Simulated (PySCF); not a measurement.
**BrCl (bromine chloride): revPBE/def2-TZVPPD**

Aim: the vertical electron affinity of BrCl (bromine chloride) at revPBE/def2-TZVPPD, from 2 runs. Input form: a Python script.

The calculation is run with PySCF 2.14.0.

1 further run of the same task is left out (set aside as unsound or not needed).

**What was measured.**

NIST CCCBDB quotes, for the gas: dipole moment 0.52 D.

How close the calculation comes is told below.

### Step 1. The system as given

BrCl has 2 atoms, charge 0, and is taken as a singlet. SMILES: `ClBr`. Geometry: the measured bond length.

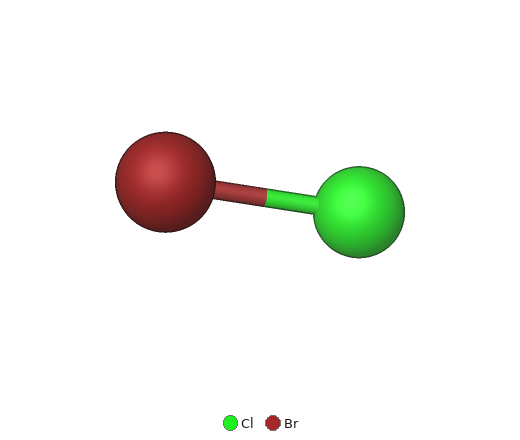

Viewed from a chosen angle; chlorine green, bromine red.

### Step 2. A single-point energy at revPBE/def2-TZVPPD

Input file calc.py:

```python
from pyscf import gto, dft

mol = gto.M(
    atom=[
    ('Cl', (0.000000, 0.000000, 0.000000)),
    ('Br', (0.000000, 0.000000, 2.136065)),
],
    verbose=3,
    max_memory=1860,
    charge=0,
    basis='def2-tzvppd',
)

mf = dft.RKS(mol)
mf.xc = 'revpbe'
mf.grids.level = 5
mf.conv_tol = 1e-10
mf.kernel()
if not mf.converged:
    mf = mf.newton().run(mf.mo_coeff, mf.mo_occ)

energy = mf.e_tot
print('E = %.10f Eh' % energy)
```

Started as:

```
OMP_NUM_THREADS=1 python calc.py
```

What it wrote:

```text
converged SCF energy = -3034.04803842939
E = -3034.0480384294 Eh
```

Wall time 8.7 s (1 thread of Arm Neoverse V1, shared host); peak memory 0.53 GiB.

### Step 3. The doublet anion at the same level

Input file job.py:

```python
from pyscf import gto, dft

mol = gto.M(
    atom='''
Cl     0.000000     0.000000     0.000000
Br     0.000000     0.000000     4.036578
''',
    unit='bohr',
    basis='def2-tzvppd',
    max_memory=1860,
    spin=1,
    verbose=4,
    charge=-1,
)

mf = dft.UKS(mol)
mf.xc = 'revpbe'
mf.grids.level = 5
mf.conv_tol = 1e-10
mf.kernel()
if not mf.converged:
    mf = mf.newton().run(mf.mo_coeff, mf.mo_occ)

e_tot = mf.e_tot
print('E(%s) = %.9f' % ('REVPBE', e_tot))
```

Started as:

```
OMP_NUM_THREADS=1 python job.py
```

What it wrote:

```text
PySCF version 2.14.0

[INPUT] num. atoms = 2
[INPUT] num. electrons = 53
[INPUT] charge = -1
[INPUT] spin (= nelec alpha-beta = 2S) = 1
[INPUT] symmetry False subgroup None
[INPUT] Mole.unit = bohr
[INPUT] Symbol           X                Y                Z      unit          X                Y                Z       unit  Magmom
[INPUT]  1 Cl     0.000000000000   0.000000000000   0.000000000000 AA    0.000000000000   0.000000000000   0.000000000000 Bohr   0.0
[INPUT]  2 Br     0.000000000000   0.000000000000   2.136065087701 AA    0.000000000000   0.000000000000   4.036578000000 Bohr   0.0

nuclear repulsion = 147.402081664221
number of shells = 36
number of NR pGTOs = 184
number of NR cGTOs = 108
basis = def2-tzvppd
ecp = {}

[... 36 lines left out ...]
WARN: HOMO -0.155379924882912 >= LUMO -0.155379924882908
[... 46 lines left out ...]
converged SCF energy = -3034.08999557005  <S^2> = 0.75132411  2S+1 = 2.0013237
E(REVPBE) = -3034.089995570
```

Wall time 17 s (1 thread of Arm Neoverse V1, shared host); peak memory 0.54 GiB.

### Step 4. Summary of results

At revPBE/def2-TZVPPD:

```
                                         quantity           value
                       singlet BrCl: total energy  -3034.04804 Eh
                      singlet BrCl: dipole moment          0.43 D
                        singlet BrCl: HOMO energy        -7.02 eV
                        singlet BrCl: LUMO energy        -4.33 eV
                      singlet BrCl: HOMO–LUMO gap         2.69 eV
                      doublet anion: total energy  -3034.09000 Eh
doublet anion: HOMO energy (highest over α and β)         1.73 eV
 doublet anion: LUMO energy (lowest over α and β)         2.49 eV
                              doublet anion: ⟨S²⟩           0.751
vertical electron affinity (to the doublet anion)        1.142 eV
```

In words: At fixed nuclei the extra electron is bound by 1.14 eV (110 kJ/mol). At revPBE/def2-TZVPPD: Experiment gives 0.52 D for the dipole moment (NIST CCCBDB), so the computed value is 0.09 D (17 %) too low. The HOMO (doublet anion) lies at positive energy, 1.73 eV, as semi-local functionals often give for anions; only total energies tell whether the electron is bound.
